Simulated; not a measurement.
# How volume shifts the phonons of YZn

YZn in the cubic space group Pm3̄m, a = 3.521 Å. Phonons computed with PBEsol in the unnamed code at this volume V and at 0.97 and 1.03 V.

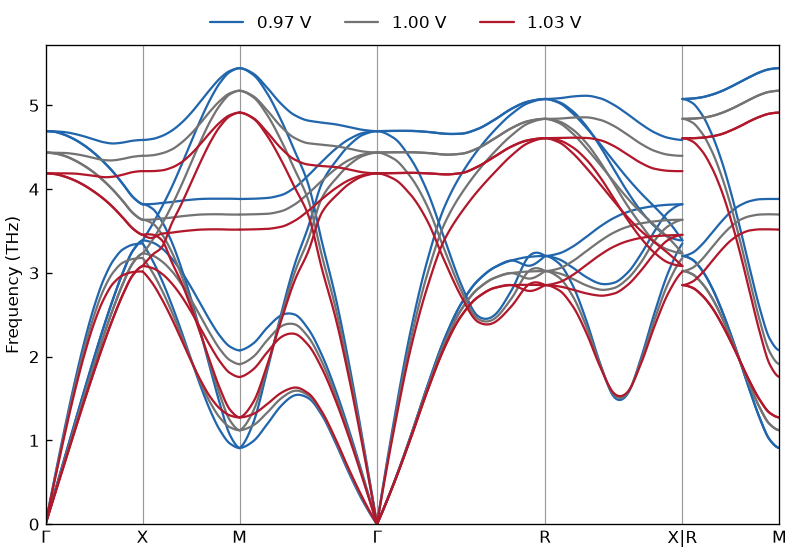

From 97 to 103 % of the volume the highest frequency goes from 5.44 THz to 4.91 THz. Not every branch softens on expansion: branch 1 between Γ and M, about 50 % of the way from Γ hardens.

Measured cost of this study's runs, whether or not they are used above (unnamed code, PBEsol, YZn, 2 atoms, cutoff 420 eV), all on 4 threads of Arm Neoverse V2, shared host:

| run | k-mesh | q-mesh | runs | wall time |
| --- | --- | --- | --- | --- |
| SCF | 6×6×6 | – | 1 | 0.54 s |
| cell relaxation | 12×12×12 | – | 2 | 3.5 to 3.8 s each |
| DFPT phonons | 12×12×12 | – | 1 | 7.9 s |
| DFPT phonons | 12×12×12 | 4×4×4 | 3 | 3.6 to 3.8 min each |
| SCF | 12×12×12 | – | 2 | 0.86 to 0.91 s each |
